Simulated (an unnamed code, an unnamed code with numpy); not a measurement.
## SiO2 (Quartz high): Seebeck coefficient, 300 K against p-type doping, fitted and tested on a withheld row

The database entry behind the starting cell is an old determination (1926), so it need not match the best structure at ambient conditions.

System: SiO2 (Quartz high), 3 Si and 6 O in the cell, space group P6_222. Cell as run: a = 5.081, b = 5.081, c = 5.560 Å, angles 90.0, 90.0, 120.0°, 9 atoms. From the study “Carriers in SiO2 (Quartz high)”.

Method: DFT PBEsol, scalar-relativistic, plane waves, PAW; PAW set soft_1 (unnamed code). Settings shared by all rows: cutoff 600 eV. Semilocal functionals usually give gaps that are too small, and light masses that are too light along with them.

Boltzmann transport in rigid bands with a constant relaxation time, without phonon drag. Mean of the diagonal.

Results; the value marked ? is withheld:

| p-type doping (cm⁻³) | Seebeck coefficient, 300 K (μV/K) |
| --- | --- |
| 1.000e17 | ? |
| 1.000e18 | 787.2 |
| 3.000e18 | 692.5 |
| 1.000e19 | 588.8 |
| 3.000e19 | 494.4 |
| 1.000e20 | 391.3 |
| 3.000e20 | 298.5 |
| 1.000e21 | 200.7 |

Q: Fit the rows given and predict the Seebeck coefficient, 300 K at p-type doping = 1.000e17 cm⁻³.

**Law.** For a non-degenerate semiconductor the Seebeck coefficient moves by (k/e) ln 10 = 198 μV/K for each decade of carriers, a straight line in log10 n. Only rows with |S| over 200 μV/K (a picked bound, near the onset of degeneracy) and past any maximum of |S| are used. In symbols, S = c0 + c1 log10 n, with Seebeck coefficient, 300 K in μV/K.

**Fit.** Least squares on 7 rows: the means are 19.4901 for log10 n and 493.343 for the value; the sums about the means are Sxx = 7.00091 and Sxy = -1372.62. So c1 = Sxy/Sxx = -196.064 and c0 = 493.343 − c1 × 19.4901 = 4314.65.

| p-type doping (cm⁻³) | log10 n | computed | fit | computed − fit |
| --- | --- | --- | --- | --- |
| 1.000e18 | 18 | 787.2 | 785.50 | 1.70 |
| 3.000e18 | 18.477 | 692.5 | 691.98 | 0.52 |
| 1.000e19 | 19 | 588.8 | 589.43 | -0.63 |
| 3.000e19 | 19.477 | 494.4 | 495.91 | -1.51 |
| 1.000e20 | 20 | 391.3 | 393.37 | -2.07 |
| 3.000e20 | 20.477 | 298.5 | 299.85 | -1.35 |
| 1.000e21 | 21 | 200.7 | 197.31 | 3.39 |

The slope is -196 μV/K a decade, 99 % of the non-degenerate 198.

**Prediction.** At p-type doping = 1.000e17 cm⁻³, log10 n = 17, so the law predicts 981.56 μV/K. The computed value is 985.6 μV/K, 4.04 above the prediction (0.4 % of it). The row lies beyond the fitted rows, so this is an extrapolation. The miss is 2.2 times the rms residual of the fit, 1.83.

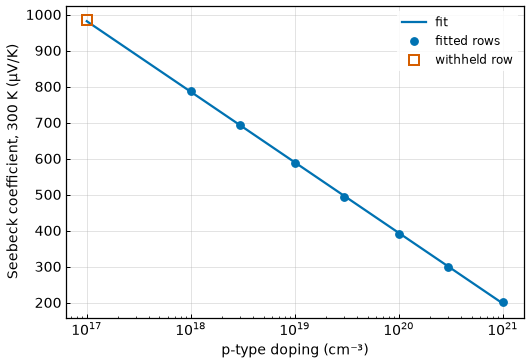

The rows, the fitted law and the withheld row.

Measured cost of this study's runs, whether or not they are used above (unnamed code, PBEsol, SiO2, 9 atoms, k-mesh 6×6×4, cutoff 600 eV), all on 8 threads of Arm Neoverse V2, shared host:

| run | dense mesh | runs | wall time |
| --- | --- | --- | --- |
| SCF | – | 1 | 1.8 s |
| cell relaxation | – | 3 | 5.9 to 12 s each |
| SCF, dense-mesh levels and bands, from a saved state | 12×12×8 | 1 | 14 s |
| SCF and states at listed k-points, from a saved state | – | 3 | 3.9 to 18 s each |

Each time is that of one step. Some steps read the files of earlier runs, which need not all be listed here.

[Hosts, paths, dates, database ids (printed as entryN), source tags and the programs' standing remarks are cut or masked in the printed files.]
